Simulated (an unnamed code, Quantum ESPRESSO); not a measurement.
**Be2C (Fm-3m): converging a phonon run**

Which settings are enough for the phonons of Be2C (Fm-3m)?

Method: DFT LDA, scalar-relativistic, plane waves, GBRV ultrasoft pseudopotentials, in Quantum ESPRESSO 7.5.

The database entry behind the starting cell differs from later determinations by our own check (0.1 to 0.3 % short, probably kX units), so it need not match the best structure at ambient conditions.

**1. Starting point**

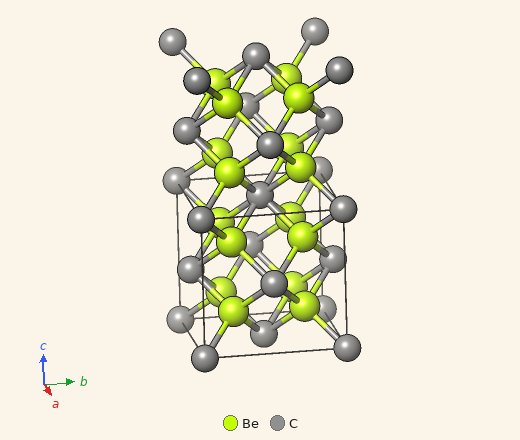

Start, viewed slightly off an axis; beryllium green, carbon grey. 1×1×2 cells are drawn. This picture shows the conventional cell, with its axes. Some periodic images of atoms are drawn too.

Coordinates:

```cif
data_structure
_symmetry_space_group_name_H-M 'Fm-3m'
_symmetry_Int_Tables_number 225
_cell_length_a 4.3300
_cell_length_b 4.3300
_cell_length_c 4.3300
_cell_angle_alpha 90.000
_cell_angle_beta 90.000
_cell_angle_gamma 90.000
_cell_volume 81.18
loop_
_atom_site_label
_atom_site_type_symbol
_atom_site_symmetry_multiplicity
_atom_site_Wyckoff_symbol
_atom_site_fract_x
_atom_site_fract_y
_atom_site_fract_z
_atom_site_occupancy
Be1 Be 8 c 0.75000 0.25000 0.75000 1
C1 C 4 a 0.00000 0.00000 0.00000 1
```

**2. A first look**

A cheap run with smearing and empty bands tells whether the crystal has a gap, which decides between fixed occupations and smearing later on.

Input file probe.in:

```
&CONTROL
  calculation = 'scf'
  prefix      = 'x'
  outdir      = './tmp'
  pseudo_dir  = './pseudo'
  tprnfor     = .true.
  tstress     = .true.
  verbosity   = 'high'
/
&SYSTEM
  ibrav       = 0
  nat         = 3
  ntyp        = 2
  ecutwfc     = 45.0
  ecutrho     = 270.0
  occupations = 'smearing'
  smearing    = 'gaussian'
  degauss     = 0.01
/
&ELECTRONS
  conv_thr         = 1.0d-07
  mixing_beta      = 0.7
  electron_maxstep = 100
/
ATOMIC_SPECIES
 Be      9.0122  Be.upf
 C      12.0110  C.upf
CELL_PARAMETERS angstrom
    -2.165000000    0.000000000    2.165000000
     0.000000000    2.165000000    2.165000000
    -2.165000000    2.165000000    0.000000000
ATOMIC_POSITIONS crystal
 Be     0.750000000   0.750000000   0.750000000
 Be     0.250000000   0.250000000   0.250000000
 C      0.000000000   0.000000000   0.000000000
K_POINTS automatic
 8 8 8 0 0 0
```

Started as:

```sh
$ OMP_NUM_THREADS=1 mpirun -n 4 pw.x -nk 4 -in probe.in > probe.out
```

Output:

```text
[banners, grids, parts of the stress and lines that vanish by symmetry left out]
Program PWSCF v.7.5
     Message from routine setup:
     using ibrav=0 with symmetry is DISCOURAGED, use correct ibrav instead
[...]
kinetic-energy cutoff     =      45.0000  Ry
     charge density cutoff     =     270.0000  Ry
     scf convergence threshold =      1.0E-07
[...]
Exchange-correlation= SLA  PZ   NOGX NOGC
                           (   1   1   0   0   0   0   0)
[...]
48 Sym. Ops., with inversion, found
[...]
(     0          1          0      )
                  (     0          0          1      )
[...]
(  0.0000000  1.0000000  0.0000000 )
                  ( -0.0000000 -0.0000000  1.0000000 )
[...]
(     1          0         -1      )
                  (     0          0         -1      )
[...]
(     0          1         -1      )
                  (     0          1          0      )
[...]
( -1.0000000  0.0000000  0.0000000 )
                  (  0.0000000  1.0000000 -0.0000000 )
[...]
number of k points=    29  Gaussian smearing, width (Ry)=  0.0100
[...]
End of self-consistent calculation
[...]
the Fermi energy is    10.4492 ev
!    total energy              =     -67.58149012 Ry
[...]
convergence has been achieved in   8 iterations
[...]
atom    1 type  1   force =     0.00000000    0.00000000   -0.00000000
     atom    2 type  1   force =    -0.00000000   -0.00000000    0.00000000
     atom    3 type  2   force =    -0.00000000   -0.00000000   -0.00000000
[...]
Total force =     0.000000     Total SCF correction =     0.000000
[...]
total   stress  (Ry/bohr**3)                   (kbar)     P=      -85.33
[...]
XML data file, charge density, pseudopotentials, collected wavefunctions

   JOB DONE.
```

The job ended after 1.8 s (4 MPI ranks of Arm Neoverse V1, shared host; 6.8 s of CPU time).

Read from the output:

```
volume per atom   : 6.765 Å³
pressure          : -8.533 GPa
gap on the k-mesh : 1.182 eV
```

A gap of 1.2 eV opens on this mesh, so the crystal is taken as an insulator; the start stands at -8.5 GPa.

**3. Relaxing the cell and atoms**

The harmonic expansion starts where the forces on the atoms vanish, and stress shifts the frequencies, so cell and atoms are relaxed with tight thresholds.

Input file relax.in:

```
&CONTROL
  calculation   = 'vc-relax'
  prefix        = 'x'
  outdir        = './tmp'
  pseudo_dir    = './pseudo'
  tprnfor       = .true.
  tstress       = .true.
  forc_conv_thr = 2.0d-05
  etot_conv_thr = 1.0d-07
  nstep         = 40
/
&SYSTEM
  ibrav       = 0
  nat         = 3
  ntyp        = 2
  ecutwfc     = 45.0
  ecutrho     = 270.0
  occupations = 'fixed'
  nbnd        = 8
/
&ELECTRONS
  conv_thr         = 1.0d-11
  mixing_beta      = 0.7
  electron_maxstep = 100
/
&IONS
/
&CELL
  press_conv_thr = 0.1
/
ATOMIC_SPECIES
 Be      9.0122  Be.upf
 C      12.0110  C.upf
CELL_PARAMETERS angstrom
    -2.165000000    0.000000000    2.165000000
     0.000000000    2.165000000    2.165000000
    -2.165000000    2.165000000    0.000000000
ATOMIC_POSITIONS crystal
 Be     0.750000000   0.750000000   0.750000000
 Be     0.250000000   0.250000000   0.250000000
 C      0.000000000   0.000000000   0.000000000
K_POINTS automatic
 10 10 10 0 0 0
```

Started as:

```sh
$ OMP_NUM_THREADS=1 mpirun -n 4 pw.x -nk 4 -in relax.in > relax.out
```

Output:

```text
[banners, grids, parts of the stress and lines that vanish by symmetry left out]
[banner, memory and clock lines left out]
Program PWSCF v.7.5

[...]
kinetic-energy cutoff     =      45.0000  Ry
     charge density cutoff     =     270.0000  Ry
     scf convergence threshold =      1.0E-11
[...]
energy convergence thresh.=      1.0E-07
     force convergence thresh. =      2.0E-05
     press convergence thresh. =      1.0E-01
     Exchange-correlation= SLA  PZ   NOGX NOGC
                           (   1   1   0   0   0   0   0)
[...]
48 Sym. Ops., with inversion, found
[...]
number of k points=    47
[...]
End of self-consistent calculation
[...]
highest occupied, lowest unoccupied level (ev):     9.8240   11.0070
!    total energy              =     -67.58151772 Ry
[...]
convergence has been achieved in  14 iterations
[...]
atom    1 type  1   force =    -0.00000000   -0.00000000    0.00000000
     atom    2 type  1   force =     0.00000000    0.00000000   -0.00000000
     atom    3 type  2   force =     0.00000000   -0.00000000    0.00000000
     Total force =     0.000000     Total SCF correction =     0.000000
[...]
total   stress  (Ry/bohr**3)                   (kbar)     P=      -85.44
[...]
number of bfgs steps    =   0
[...]
CELL_PARAMETERS (angstrom)
[...]
ATOMIC_POSITIONS (crystal)
Be               0.7500000000        0.7500000000        0.7500000000
Be               0.2500000000        0.2500000000        0.2500000000
C                0.0000000000        0.0000000000       -0.0000000000
[...]
New effective cutoffs (rho, wfc):  276.86   46.31
[...]
End of self-consistent calculation
[...]
highest occupied, lowest unoccupied level (ev):    10.3564   11.5621
!    total energy              =     -67.58320630 Ry
[...]
convergence has been achieved in  12 iterations
[...]
atom    1 type  1   force =    -0.00000000   -0.00000000   -0.00000000
     atom    2 type  1   force =    -0.00000000   -0.00000000   -0.00000000
     atom    3 type  2   force =    -0.00000000   -0.00000000   -0.00000000
     Total force =     0.000000     Total SCF correction =     0.000000
[...]
total   stress  (Ry/bohr**3)                   (kbar)     P=        3.62
[...]
number of bfgs steps    =   1
[...]
CELL_PARAMETERS (angstrom)
[...]
ATOMIC_POSITIONS (crystal)
Be               0.7500000000        0.7500000000        0.7500000000
[...]
New effective cutoffs (rho, wfc):  276.53   46.26
[...]
End of self-consistent calculation
[...]
highest occupied, lowest unoccupied level (ev):    10.3348   11.5396
!    total energy              =     -67.58320897 Ry
[...]
convergence has been achieved in   9 iterations
[...]
atom    1 type  1   force =     0.00000000    0.00000000   -0.00000000
     atom    2 type  1   force =     0.00000000    0.00000000   -0.00000000
     atom    3 type  2   force =     0.00000000    0.00000000    0.00000000
     Total force =     0.000000     Total SCF correction =     0.000000
[...]
total   stress  (Ry/bohr**3)                   (kbar)     P=       -0.19
[...]
number of bfgs steps    =   2
[...]
small trust_radius: resetting bfgs history
[...]
CELL_PARAMETERS (angstrom)
[...]
ATOMIC_POSITIONS (crystal)
[...]
New effective cutoffs (rho, wfc):  276.55   46.26
[...]
End of self-consistent calculation
[...]
highest occupied, lowest unoccupied level (ev):    10.3360   11.5409
!    total energy              =     -67.58320898 Ry
[...]
convergence has been achieved in   7 iterations
[...]
atom    1 type  1   force =     0.00000000    0.00000000    0.00000000
     atom    2 type  1   force =    -0.00000000    0.00000000   -0.00000000
     atom    3 type  2   force =     0.00000000    0.00000000    0.00000000
     Total force =     0.000000     Total SCF correction =     0.000000
[...]
total   stress  (Ry/bohr**3)                   (kbar)     P=        0.02
[...]
bfgs converged in   4 scf cycles and   3 bfgs steps
[...]
End of BFGS Geometry Optimization
     Final enthalpy           =     -67.5832089774 Ry
     File ./tmp/x.bfgs deleted, as requested
[...]
CELL_PARAMETERS (angstrom)
[...]
ATOMIC_POSITIONS (crystal)
[...]
Be               0.2500000000        0.2500000000        0.2500000000
C                0.0000000000       -0.0000000000       -0.0000000000
[...]
Final scf calculation at the relaxed structure.
[...]
kinetic-energy cutoff     =      45.0000  Ry
     charge density cutoff     =     270.0000  Ry
     scf convergence threshold =      1.0E-13
[...]
press convergence thresh. =      1.0E-01
     Exchange-correlation= SLA  PZ   NOGX NOGC
                           (   1   1   0   0   0   0   0)
[...]
48 Sym. Ops., with inversion, found
[...]
number of k points=    47
[...]
c_bands:  1 eigenvalues not converged
[...]
End of self-consistent calculation
[...]
highest occupied, lowest unoccupied level (ev):    10.3365   11.5409
!    total energy              =     -67.58314164 Ry
[...]
convergence has been achieved in  14 iterations
[...]
atom    1 type  1   force =    -0.00000000    0.00000000   -0.00000000
     atom    2 type  1   force =     0.00000000   -0.00000000    0.00000000
     atom    3 type  2   force =     0.00000000    0.00000000   -0.00000000
     Total force =     0.000000     Total SCF correction =     0.000000
[...]
total   stress  (Ry/bohr**3)                   (kbar)     P=       -0.55
[...]
XML data file, charge density, pseudopotentials, collected wavefunctions
```

The job ended after 8.2 s (4 MPI ranks; 33 s of CPU time).

Step by step:

```csv
step,energy less that of the first step (eV),largest force (eV/Å),pressure (GPa),volume (Å³)
1,0.0000,0.0000,-8.54,20.30
2,-0.0230,0.0000,0.36,19.42
3,-0.0230,0.0000,-0.02,19.46
4,-0.0230,0.0000,0.00,19.46
5,-0.0221,0.0000,-0.06,19.46
```

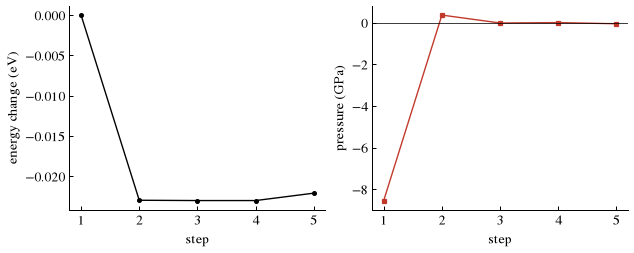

Energy and pressure along the relaxation.

```csv
"conventional cell, symmetrised",before,after,change
a (Å),4.330,4.269,-1.4 %
b (Å),4.330,4.269,-1.4 %
c (Å),4.330,4.269,-1.4 %
volume (Å³/atom),6.77,6.49,-4.1 %
```

Final coordinates:

```
CELL_PARAMETERS angstrom
-2.13474 0.00000 2.13474
0.00000 2.13474 2.13474
-2.13474 2.13474 0.00000
ATOMIC_POSITIONS crystal
Be 0.75000 0.75000 0.75000
Be 0.25000 0.25000 0.25000
C 0.00000 0.00000 0.00000
```

The last row of the table of steps is pw.x's closing run on a basis chosen anew for the final cell, so its energy can jump.

Read from the output:

| Item | Value |
| --- | --- |
| volume per atom | 6.485 Å³ |
| pressure | -0.05500 GPa |
| gap on the k-mesh | 1.204 eV |

The volume changes by -4.1 % from the cell with which this run began.

**4. Self-consistent run for the response**

Perturbation theory inherits every error of the wavefunctions, so the threshold is set near the limit of the arithmetic. With a gap, occupations are fixed, which also allows the response to an electric field.

Input file scf.in:

```
&CONTROL
  calculation = 'scf'
  prefix      = 'x'
  outdir      = './tmp'
  pseudo_dir  = './pseudo'
  tprnfor     = .true.
  tstress     = .true.
/
&SYSTEM
  ibrav       = 0
  nat         = 3
  ntyp        = 2
  ecutwfc     = 45.0
  ecutrho     = 270.0
  occupations = 'fixed'
  nbnd        = 8
/
&ELECTRONS
  conv_thr         = 1.0d-12
  mixing_beta      = 0.7
  electron_maxstep = 100
/
ATOMIC_SPECIES
 Be      9.0122  Be.upf
 C      12.0110  C.upf
CELL_PARAMETERS angstrom
    -2.134737624    0.000000000    2.134737624
     0.000000000    2.134737624    2.134737624
    -2.134737624    2.134737624    0.000000000
ATOMIC_POSITIONS crystal
 Be     0.750000000   0.750000000   0.750000000
 Be     0.250000000   0.250000000   0.250000000
 C      0.000000000   0.000000000   0.000000000
K_POINTS automatic
 12 12 12 0 0 0
```

Started as:

```sh
$ OMP_NUM_THREADS=1 mpirun -n 4 pw.x -nk 4 -in scf.in > scf.out
```

Output:

```text
[banners, grids, parts of the stress and lines that vanish by symmetry left out]
[banner, memory and clock lines left out]
Program PWSCF v.7.5

[...]
kinetic-energy cutoff     =      45.0000  Ry
     charge density cutoff     =     270.0000  Ry
     scf convergence threshold =      1.0E-12
[...]
Exchange-correlation= SLA  PZ   NOGX NOGC
                           (   1   1   0   0   0   0   0)
[...]
48 Sym. Ops., with inversion, found
[...]
number of k points=    72
[...]
End of self-consistent calculation
[...]
highest occupied, lowest unoccupied level (ev):    10.3365   11.5408
!    total energy              =     -67.58314388 Ry
[...]
convergence has been achieved in  14 iterations
[...]
atom    1 type  1   force =    -0.00000000   -0.00000000   -0.00000000
     atom    2 type  1   force =    -0.00000000   -0.00000000    0.00000000
     atom    3 type  2   force =    -0.00000000    0.00000000   -0.00000000
     Total force =     0.000000     Total SCF correction =     0.000000
[...]
total   stress  (Ry/bohr**3)                   (kbar)     P=       -0.55
[...]
XML data file, charge density, pseudopotentials, collected wavefunctions
```

Run time: 3.4 s. Hardware: 4 MPI ranks.

The cell stands at -0.055 GPa, close enough for phonons.

(Continued in part 2 of 5.)

[Host names and launcher messages were left out of these logs when they were recorded.]

[Logs are printed without paths, hosts, clocks, repeated set-up lines and the standing remarks that a program may print on its own settings, such as how far it seeks lower states.]

[Hosts, paths, dates, database ids (printed as entryN), source tags and the programs' standing remarks are cut or masked in the printed files.]
